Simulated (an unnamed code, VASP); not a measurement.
# Cross-check of Li2H2SO5 between VASP and the unnamed code, part 2 of 2

Wanted: the spread between two codes on one cell, functional and k mesh.  The structure shown is the end of the unnamed-code relaxation below.

VASP 6.6.1 and the unnamed code.

So far: Set-up; the unnamed code: relaxation, PBE with D3(BJ).

### 3. VASP: single point, PBE with D3(BJ)

Level of this step: PBE with D3(BJ); plane waves and PAW (S, O, Li_sv, H) (VASP).

The same cell, functional, mesh and smearing now go to VASP, with its own data sets and cutoff.

Lines of VASP's logs that name or quote its potential files are left out.

INCAR

```
SYSTEM = Li2H2SO5
PREC = Accurate
ENCUT = 650
EDIFF = 1E-06
NELM = 100
ISMEAR = -1
SIGMA = 0.05
LREAL = .FALSE.
ALGO = Normal
GGA = PE
IVDW = 12
NBANDS = 64
LORBIT = 11
LWAVE = .FALSE.
LCHARG = .FALSE.
KPAR = 2
NCORE = 2
ISIF = 2
```

POSCAR

```
Li2H2SO5
1.0
    5.4532984802      0.0000000000      0.0162481424
    0.0000000000      4.8125548390      0.0000000000
   -2.4162670511      0.0000000000      7.7735888484
S O Li H
2 10 4 4
Direct
    0.7104531834      0.5021446580      0.7923777825
    0.2895468166      0.0021446580      0.2076222175
    0.0849869936      0.9589378349      0.5887700113
    0.9150130064      0.4589378349      0.4112299887
    0.6824249943      0.1927810342      0.7913129176
    0.3175750057      0.6927810342      0.2086870824
    0.6079473850      0.6212652419      0.9288200690
    0.3920526150      0.1212652419      0.0711799310
    0.5569503464      0.6121896051      0.6210876709
    0.4430496536      0.1121896051      0.3789123291
    0.9832050431      0.5831016835      0.8246981917
    0.0167949569      0.0831016835      0.1753018083
    0.4409102329      0.9924616580      0.6047089835
    0.5590897671      0.4924616580      0.3952910165
    0.6973430447      0.0003221452      0.0086048703
    0.3026569553      0.5003221452      0.9913951297
    0.9932591117      0.1327079644      0.5449879417
    0.0067408883      0.6327079644      0.4550120583
    0.0262441567      0.8892881749      0.6841371172
    0.9737558433      0.3892881749      0.3158628828
```

KPOINTS

```
Automatic mesh
0
Gamma
3 3 2
0 0 0
```

The projector-augmented-wave data sets are S, O, Li_sv and H (PBE family, release 64).

Command:

```bash
mpirun -np 4 vasp_std
```

Numbers of over 12 decimals in the logs are rounded to 6 here.

Log:

```text
[banner, memory and clock lines left out]
running    4 mpi-ranks, on    1 nodes
 distrk:  each k-point on    2 cores,    2 groups
 distr:  one band on    2 cores,    1 groups

 POSCAR found type information on POSCAR S O LiH
 POSCAR found :  4 types and      20 ions
|                                                                             |
|               ----> ADVICE to this user running VASP <----                  |
|                                                                             |
|     You have a (more or less) 'large supercell' and for larger cells it     |
|     might be more efficient to use real-space projection operators.         |
|     Therefore, try LREAL= Auto in the INCAR file.                           |
|     Mind: For very accurate calculation, you might also keep the            |
|     reciprocal projection scheme (i.e. LREAL=.FALSE.).                      |
|                                                                             |

 LDA part: xc-table for (Slater+PW92), standard interpolation
 POSCAR, INCAR and KPOINTS ok, starting setup
 FFT: planning ... GRIDC
 FFT: planning ... GRID_SOFT
 FFT: planning ... GRID
 WAVECAR not read
 entering main loop
       N       E                     dE             d eps       ncg     rms          rms(c)
DAV:   1     0.771001329608E+03    0.77100E+03   -0.49795E+04  1024   0.163E+03
DAV:   2    -0.540759082000E+02   -0.82508E+03   -0.78679E+03  1216   0.387E+02
DAV:   3    -0.121466785193E+03   -0.67391E+02   -0.66999E+02  1392   0.111E+02
DAV:   4    -0.126469816434E+03   -0.50030E+01   -0.49794E+01  1912   0.227E+01
DAV:   5    -0.127016473663E+03   -0.54666E+00   -0.54652E+00  1424   0.469E+00    0.615E+01
DAV:   6    -0.111913376601E+03    0.15103E+02   -0.46015E+01  1184   0.278E+01    0.243E+01
DAV:   7    -0.112081638601E+03   -0.16826E+00   -0.37357E+00  1368   0.720E+00    0.138E+01
DAV:   8    -0.112063431765E+03    0.18207E-01   -0.23261E-01  1384   0.225E+00    0.365E+00
DAV:   9    -0.112071592276E+03   -0.81605E-02   -0.30548E-02  1296   0.804E-01    0.113E+00
DAV:  10    -0.112075582904E+03   -0.39906E-02   -0.52776E-03  1248   0.361E-01    0.274E-01
DAV:  11    -0.112076297155E+03   -0.71425E-03   -0.15608E-03  1496   0.176E-01    0.451E-02
DAV:  12    -0.112076380353E+03   -0.83198E-04   -0.20284E-04  1464   0.666E-02    0.534E-02
DAV:  13    -0.112076401528E+03   -0.21174E-04   -0.47579E-05  1224   0.369E-02    0.908E-03
DAV:  14    -0.112076403711E+03   -0.21832E-05   -0.85712E-06  1424   0.139E-02    0.448E-03
DAV:  15    -0.112076403773E+03   -0.62011E-07   -0.97349E-07   872   0.495E-03
   1 F= -.11432544E+03 E0= -.11432544E+03  d E =-.893101E-10
```

OUTCAR, selected parts (step 3):

```text
ion  position               nearest neighbor table
   1  0.710  0.502  0.792-  11 1.48   9 1.50   5 1.50   7 1.50
   2  0.290  0.002  0.208-  12 1.48  10 1.50   6 1.50   8 1.50
   3  0.085  0.959  0.589-  19 0.98  17 0.99  13 1.91
   4  0.915  0.459  0.411-  20 0.98  18 0.99  14 1.91
   5  0.682  0.193  0.791-   1 1.50  13 1.95  15 1.98
   6  0.318  0.693  0.209-   2 1.50  14 1.95  16 1.98
   7  0.608  0.621  0.929-   1 1.50  15 1.95  16 1.97
   8  0.392  0.121  0.071-   2 1.50  16 1.95  15 1.97
   9  0.557  0.612  0.621-   1 1.50  13 1.93  14 1.93
  10  0.443  0.112  0.379-   2 1.50  14 1.93  13 1.93
  11  0.983  0.583  0.825-   1 1.48  16 1.91
  12  0.017  0.083  0.175-   2 1.48  15 1.91
  13  0.441  0.992  0.605-   3 1.91   9 1.93  10 1.93   5 1.95
  14  0.559  0.492  0.395-   4 1.91  10 1.93   9 1.93   6 1.95
  15  0.697  0.000  0.009-  12 1.91   7 1.95   8 1.97   5 1.98
  16  0.303  0.500  0.991-  11 1.91   8 1.95   7 1.97   6 1.98
  17  0.993  0.133  0.545-   3 0.99
  18  0.007  0.633  0.455-   4 0.99
  19  0.026  0.889  0.684-   3 0.98
  20  0.974  0.389  0.316-   4 0.98

  LATTYP: Found a simple monoclinic cell.
 ALAT       =     5.4533226859
 B/A-ratio  =     0.8824995542
 C/A-ratio  =     1.4927516392
 COS(beta)  =    -0.2939755283

 Subroutine GETGRP returns: Found  2 space group operations
 (whereof  1 operations were pure point group operations)

The static configuration has the point symmetry C_1 .
 The point group associated with its full space group is C_2 .

 Found      8 irreducible k-points:

   k-points           NKPTS =      8   k-points in BZ     NKDIM =      8   number of bands    NBANDS=     64

   dimension x,y,z NGX =    48 NGY =   40 NGZ =   70
   dimension x,y,z NGXF=    96 NGYF=   80 NGZF=  140

   ENCUT  =  650.0 eV  47.77 Ry    6.91 a.u.  11.34 10.00 16.92*2*pi/ulx,y,z

   NELECT =      88.0000    total number of electrons

 k-points in reciprocal lattice and weights: Automatic mesh
   0.00000000  0.00000000  0.00000000       0.056
   0.33333333  0.00000000 -0.00000000       0.111
   0.00000000  0.33333333  0.00000000       0.111
   0.33333333  0.33333333 -0.00000000       0.222
   0.00000000  0.00000000  0.50000000       0.056
   0.33333333  0.00000000  0.50000000       0.111
   0.00000000  0.33333333  0.50000000       0.111
   0.33333333  0.33333333  0.50000000       0.222

 average (electrostatic) potential at core
       1 -94.4760       2 -94.4760       3 -74.4344       4 -74.4344       5 -74.0792
       6 -74.0792       7 -74.0316       8 -74.0316       9 -74.0270      10 -74.0270
      11 -73.9614      12 -73.9614      13 -61.4311      14 -61.4311      15 -61.5334
      16 -61.5334      17 -37.8663      18 -37.8663      19 -37.9665      20 -37.9665

 E-fermi :   0.8645

 k-point     1 :       0.0000    0.0000    0.0000
  band No.  band energies     occupation
    ...
     40      -0.7332      2.00000
     41      -0.6408      2.00000
     42      -0.5620      2.00000
     43      -0.4398      2.00000
     44      -0.3327      2.00000
     45       5.5254      0.00000
     46       7.5921      0.00000
     47       8.5193      0.00000
     48       8.6465      0.00000
     49       8.6625      0.00000
    ...

 k-point     2 :       0.3333    0.0000   -0.0000
  band No.  band energies     occupation
    ...
     40      -0.7084      2.00000
     41      -0.6524      2.00000
     42      -0.5485      2.00000
     43      -0.4698      2.00000
     44      -0.3827      2.00000
     45       6.3365      0.00000
     46       7.7199      0.00000
     47       8.0733      0.00000
     48       8.4192      0.00000
     49       8.6216      0.00000
    ...

 k-point     3 :       0.0000    0.3333    0.0000
  band No.  band energies     occupation
    ...
     40      -0.5924      2.00000
     41      -0.5785      2.00000
     42      -0.4737      2.00000
     43      -0.3718      2.00000
     44      -0.3292      2.00000
     45       6.5394      0.00000
     46       7.6314      0.00000
     47       8.1642      0.00000
     48       8.4595      0.00000
     49       8.7016      0.00000
    ...

 Edisp (eV)   -2.24903

  Total      -1.57661    -1.45975    -1.45417     0.00000     0.00000    -0.03789
  in kB     -12.37020   -11.45326   -11.40948     0.00000     0.00000    -0.29730
  external pressure =      -11.74 kB  Pullay stress =        0.00 kB

  energy-cutoff  :      650.00
  volume of cell :      204.20
      direct lattice vectors                 reciprocal lattice vectors
     5.453298480  0.000000000  0.016248142     0.183205585  0.000000000  0.056945849
     0.000000000  4.812554839  0.000000000     0.000000000  0.207789840  0.000000000
    -2.416267051  0.000000000  7.773588848    -0.000382931  0.000000000  0.128521685

 POSITION                                       TOTAL-FORCE (eV/Angst)
 -----------------------------------------------------------------------------------
      1.95972      2.41660      6.17116         0.012519      0.012595     -0.029115
      1.07731      0.01032      1.61867        -0.012519      0.012595      0.029115
     -0.95917      4.61494      4.57824         0.037639     -0.019775     -0.018537
      3.99620      2.20866      3.21160        -0.037639     -0.019775      0.018537
      1.80944      0.92777      6.16243         0.022425      0.226514      0.005829
      1.22759      3.33405      1.62741        -0.022425      0.226514     -0.005829
      1.07104      2.98987      7.23014         0.130733     -0.088392     -0.157043
      1.96599      0.58360      0.55969        -0.130733     -0.088392      0.157043
      1.53650      2.94620      4.83713         0.069916     -0.089526      0.220891
      1.50053      0.53992      2.95271        -0.069916     -0.089526     -0.220891
      3.36902      2.80621      6.42684        -0.234891     -0.066189     -0.037391
     -0.33199      0.39993      1.36300         0.234891     -0.066189      0.037391
      0.94328      4.77628      4.70792        -0.005742     -0.001469     -0.003595
      2.09375      2.37000      3.08191         0.005742     -0.001469      0.003595
      3.78203      0.00155      0.07822        -0.006952      0.003391      0.000013
     -0.74500      2.40783      7.71162         0.006952      0.003391     -0.000013
      4.09970      0.63866      4.25265        -0.008766      0.095527     -0.069999
     -1.06267      3.04494      3.53719         0.008766      0.095527      0.069999
     -1.50994      4.27975      5.31863        -0.030776     -0.072676      0.086841
      4.54697      1.87347      2.47121         0.030776     -0.072676     -0.086841
 -----------------------------------------------------------------------------------
    total drift:                                0.000002      0.000244     -0.000005

  FREE ENERGIE OF THE ION-ELECTRON SYSTEM (eV)
  ---------------------------------------------------
  free  energy   TOTEN  =      -114.3254371935 eV

  energy  without entropy=     -114.3254371934  energy(sigma->0) =     -114.32543719

 total charge
# of ion       s       p       d       tot
------------------------------------------
    1        1.226   2.256   0.000   3.483
    2        1.226   2.256   0.000   3.483
    3        1.549   3.676   0.000   5.225
    4        1.549   3.676   0.000   5.225
    5        1.571   3.596   0.000   5.168
    6        1.571   3.596   0.000   5.168
    7        1.571   3.597   0.000   5.168
    8        1.571   3.597   0.000   5.168
    9        1.571   3.606   0.000   5.177
   10        1.571   3.606   0.000   5.177
   11        1.574   3.587   0.000   5.161
   12        1.574   3.587   0.000   5.161
   13        2.025   0.058   0.000   2.082
   14        2.025   0.058   0.000   2.082
   15        2.021   0.052   0.000   2.073
   16        2.021   0.052   0.000   2.073
   17        0.587   0.124   0.000   0.711
   18        0.587   0.124   0.000   0.711
   19        0.592   0.125   0.000   0.717
   20        0.592   0.125   0.000   0.717
--------------------------------------------------
tot         28.576  41.353   0.000  69.929

[... 3 further parts left out ...]
```

The run ends at a pressure of -1.17 GPa, with forces up to 0.25 eV/Å.

### 4. Differences

Known differences besides the PAW data sets themselves: the cutoff is 420 eV in the unnamed code and 650 eV in VASP; VASP leaves aspherical gradient terms in its spheres out (LASPH is not set), the unnamed code keeps them; the unnamed code's pressure holds a Pulay correction, VASP's none. Total energies have different zeros and are not compared.

Both answers:

| quantity | unnamed code | VASP | difference |
| --- | --- | --- | --- |
| pressure (GPa) | -0.02 | -1.17 | +1.15 |
| gap on the k mesh (eV) | 5.876 | 5.855 | +0.021 |

Forces on 10 of the 20 atoms, picked by the larger force of the two programs (eV/Å; atoms numbered as in POSCAR):

| atom | unnamed code x, y, z | VASP x, y, z |
| --- | --- | --- |
| O5 | -0.001, 0.000, 0.000 | 0.022, 0.227, 0.006 |
| O6 | 0.001, 0.000, 0.000 | -0.022, 0.227, -0.006 |
| O7 | -0.003, 0.000, 0.005 | 0.131, -0.088, -0.157 |
| O8 | 0.003, 0.000, -0.005 | -0.131, -0.088, 0.157 |
| O9 | -0.001, -0.003, 0.008 | 0.070, -0.090, 0.221 |
| O10 | 0.001, -0.003, -0.008 | -0.070, -0.090, -0.221 |
| O11 | -0.003, -0.004, 0.003 | -0.235, -0.066, -0.037 |
| O12 | 0.003, -0.004, -0.003 | 0.235, -0.066, 0.037 |
| H17 | 0.009, 0.008, -0.008 | -0.009, 0.096, -0.070 |
| H18 | -0.009, 0.008, 0.008 | 0.009, 0.096, 0.070 |

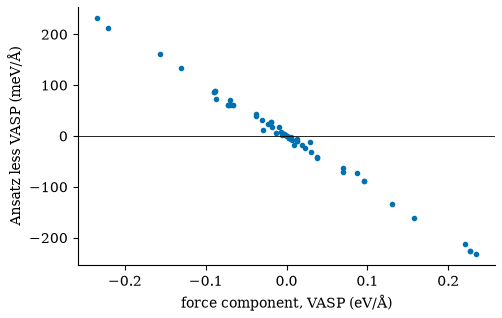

Difference of the force components against their size.

The forces differ by 91 meV/Å r.m.s., which is 98.1 % of the r.m.s. force of 0.09 eV/Å (both taken over all components).

### 5. Further runs

The difference is large enough to ask for its cause, so further runs change the set-up of one program at a time, as the table lists.

| run | r.m.s. force difference (meV/Å) |
| --- | --- |
| as above | 91 |
| VASP with the data sets S_GW, O_GW, Li_sv_GW and H_GW and a cutoff of 700 eV | 68 |
| VASP with the data sets S_h, O_h, Li_sv and H_h and a cutoff of 1230 eV | 26 |

### 6. What came out

| Property | Result |
| --- | --- |
| r.m.s. force difference (single point, PBE with D3(BJ)) | 91 meV/Å |
| difference in pressure (single point, PBE with D3(BJ)) | 1.2 GPa |

In words: The r.m.s. force difference is 91 meV/Å (single point, PBE with D3(BJ)), beyond the 12 meV/Å picked in this series as the mark of a large difference. Also far apart in the single point, PBE with D3(BJ) pair: the difference in pressure, 1.2 GPa. For single point, PBE with D3(BJ): with VASP with the data sets S_h, O_h, Li_sv and H_h and a cutoff of 1230 eV the r.m.s. force difference shrinks in size, from 91 to 26 meV/Å. Differences of this kind measure data sets and numerical settings, not the functional's error against experiment.

[Lines on the potential files, build, host, timing and source positions are cut from VASP's logs without a mark.]

[Logs are printed without paths, hosts, clocks, repeated set-up lines and the standing remarks that a program may print on its own settings, such as how far it seeks lower states.]

[Hosts, paths, dates, database ids (printed as entryN), source tags and the programs' standing remarks are cut or masked in the printed files.]
